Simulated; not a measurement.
## Run report: Be₄F₆ (charge +1), single-point calculation

- system: Be₄F₆, charge +1, multiplicity 2
- method: UHF-MP2, frozen core/def2-TZVP

The geometry comes from this level: r2SCAN-D4/def2-SVP.

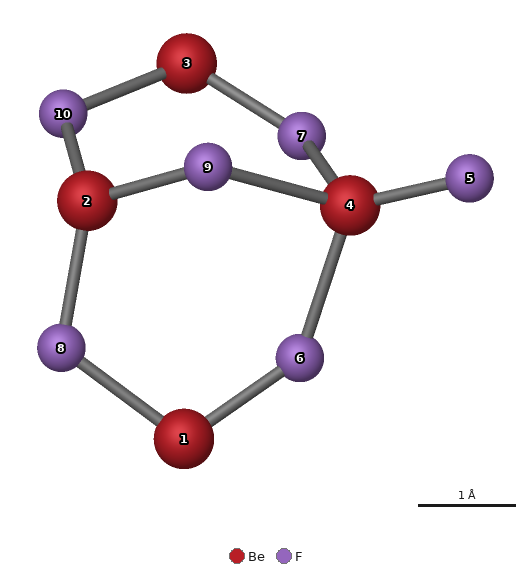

*The structure (ball-and-stick view, seen at an oblique angle; atoms are numbered from 1 in the order of the input). Sticks mark near contacts.*

Bond lengths as drawn: Be–F 1.40 to 1.72 Å.

Input file:
```yaml
crystal:
  periodic: [false, false, false]
  atoms:
    - {symbol: Be, position_ang: [-1.329868, -1.602496, 1.004276]}
    - {symbol: Be, position_ang: [0.724529, 0.076090, 1.266718]}
    - {symbol: Be, position_ang: [0.183833, 2.302046, -0.099086]}
    - {symbol: Be, position_ang: [0.053207, -0.395927, -1.331217]}
    - {symbol: F, position_ang: [0.379435, -0.883564, -2.605006]}
    - {symbol: F, position_ang: [-1.182657, -1.067432, -0.381791]}
    - {symbol: F, position_ang: [-0.286502, 1.239540, -1.036409]}
    - {symbol: F, position_ang: [-0.337002, -0.815793, 1.955761]}
    - {symbol: F, position_ang: [1.189770, -0.472522, -0.040131]}
    - {symbol: F, position_ang: [0.605265, 1.620037, 1.266895]}
basis:
  gaussian: {orbitals: def2-TZVP, initial_orbitals: start.molden}
total_charge: 1
magnetization: {spin_polarized: true, initial_magnetization: 1}
correlation: {method: mp2}
scf: {omitted_lower_state_checks: [starts]}
output: {orbitals: {seedname: orbitals}}
```

Run on 4 threads of Intel Xeon, 31 GiB of memory available, shared host.

Run as:
```bash
dft run in.yaml --threads 4 --pin off --events-out ev --progress --plain --max-ram 4787MiB
```

Log:
```
Functional definition: HF
  name "HF"
  cite "Fock, Z. Phys. 61, 126 (1930) doi:10.1007/BF01340294"
  parent pbe
  exchange = exact_x
  correlation = 0
these checks for a lower state are left out or cut short: starts
1858 factors; integrals over basis functions are off by at most 4.3e-4 eV
mean field evaluation 1: about -17840.8904 eV, gradient 2.6e1 eV
mean field evaluation 2: about -17842.1934 eV, gradient 1.4e0 eV
mean field evaluation 4: about -17842.4167 eV, gradient 6.5e-1 eV
mean field evaluation 8: about -17842.4470 eV, gradient 2.3e-4 eV
mean field -17842.44703055 eV, -655.6978343278 hartree, gradient 2.1e-6 eV, S^2 0.750468; 0 other end points of the search recorded, 0 dependent functions left out
6 core orbitals not correlated: weight in the atoms' cores, before any rotation towards them, 1.000 or more for the frozen orbitals, at most 0.000 for the correlated occupied ones
reference -17842.44703055 eV, -655.6978343278 hartree; 29, 28 occupied and 227, 228 virtual orbitals, 1858 factors
second order -47.94891830 eV of doubles, -0.00000000 eV of singles
Total energy: -17890.39594885 eV, -657.4599245743 hartree
Checks for a lower state left out: starts
```

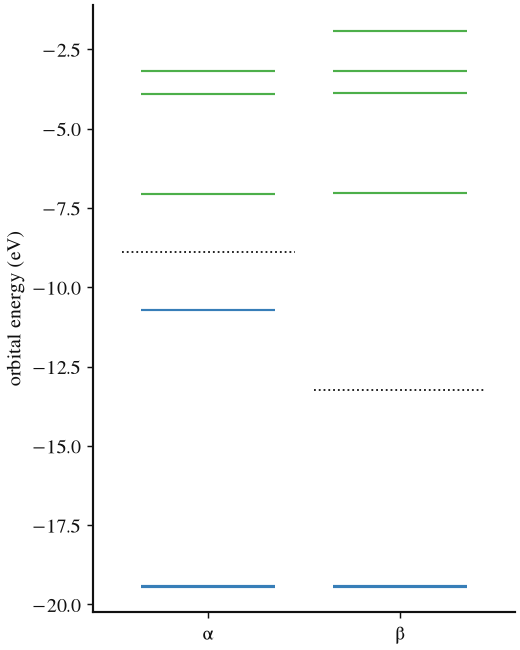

*Orbital energies near the frontier for α and β spins; the dotted line parts filled from empty levels, and levels within 0.02 eV of each other stand side by side.*

α: highest filled −10.72 eV, lowest empty −7.07 eV, 3.65 eV apart; β: highest filled −19.42 eV, lowest empty −7.04 eV, 12.38 eV apart.

Key numbers:

- outcome: converged
- total energy: −17890.3959 eV
- mean-field energy: −17842.4470 eV
- ⟨S²⟩: 0.750
- SCF solution under orbital rotations: stable
- HOMO (either spin): −10.72 eV
- LUMO (either spin): −7.07 eV
- wall time: 6.5 s (CPU time 24 s)
- peak memory: 0.89 GiB
